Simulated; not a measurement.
The coordinates of a crystal:

```
CELL_PARAMETERS angstrom
3.07404 0.00000 0.00000
-1.53702 2.66219 0.00000
0.00000 0.00000 48.61013
ATOMIC_POSITIONS crystal
Ti 0.33333 0.66667 0.16667
Ti 0.66667 0.33333 0.11797
Ti 0.66667 0.33333 0.02364
Ti 0.00000 0.00000 0.30970
Ti 0.00000 0.00000 0.21536
Al 0.33333 0.66667 0.26272
Al 0.33333 0.66667 0.07061
C 0.66667 0.33333 0.19334
C 0.00000 0.00000 0.14000
C 0.66667 0.33333 0.33333
Ti 0.00000 0.00000 0.50000
Ti 0.33333 0.66667 0.45131
Ti 0.33333 0.66667 0.35697
Ti 0.66667 0.33333 0.64303
Ti 0.66667 0.33333 0.54869
Al 0.00000 0.00000 0.59605
Al 0.00000 0.00000 0.40395
C 0.33333 0.66667 0.52667
C 0.66667 0.33333 0.47333
C 0.33333 0.66667 0.66667
Ti 0.66667 0.33333 0.83333
Ti 0.00000 0.00000 0.78464
Ti 0.00000 0.00000 0.69030
Ti 0.33333 0.66667 0.97636
Ti 0.33333 0.66667 0.88203
Al 0.66667 0.33333 0.92939
Al 0.66667 0.33333 0.73728
C 0.00000 0.00000 0.86000
C 0.33333 0.66667 0.80666
C 0.00000 0.00000 0.00000
```

Question: Summarise the structure in words.

Answer: The structure is one of Ti$_{5}$Al$_{2}$C$_{3}$. Space group: R-3m (No. 166). Lattice: rhombohedral (trigonal R). Atoms per cell: 30 (15 Ti, 6 Al, 9 C). Counting atoms within bonding range gives coordination numbers of Ti 9 to 12 (mean 9.6), Al 6 and C 6. Not all metal-metal contacts are counted.

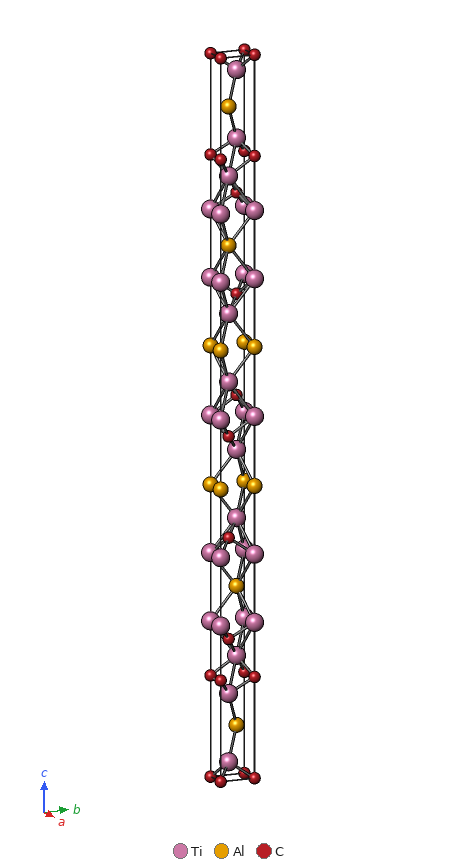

The structure above is drawn in ball-and-stick style and viewed slightly off an axis. The edges of the conventional unit cell are marked. Colours: titanium pink, aluminium orange, carbon red.

The structure comes from a structure listed in the Materials Project. A relaxation with the program, DFT PBE, scalar-relativistic, plane waves, PAW gave the geometry drawn.

Run time: the PBE cell relaxation behind this (10 atoms in its input) needed 7.2 min (wall time) on 2 threads of Arm Neoverse N1, with a peak memory of 0.9 GiB. Command: `dft run input.yaml --threads 2 --pin off --max-ram 5120MiB --backend cpu --events-out ev --progress --plain --runs-dir out`. The host was shared, and the program was a development build.
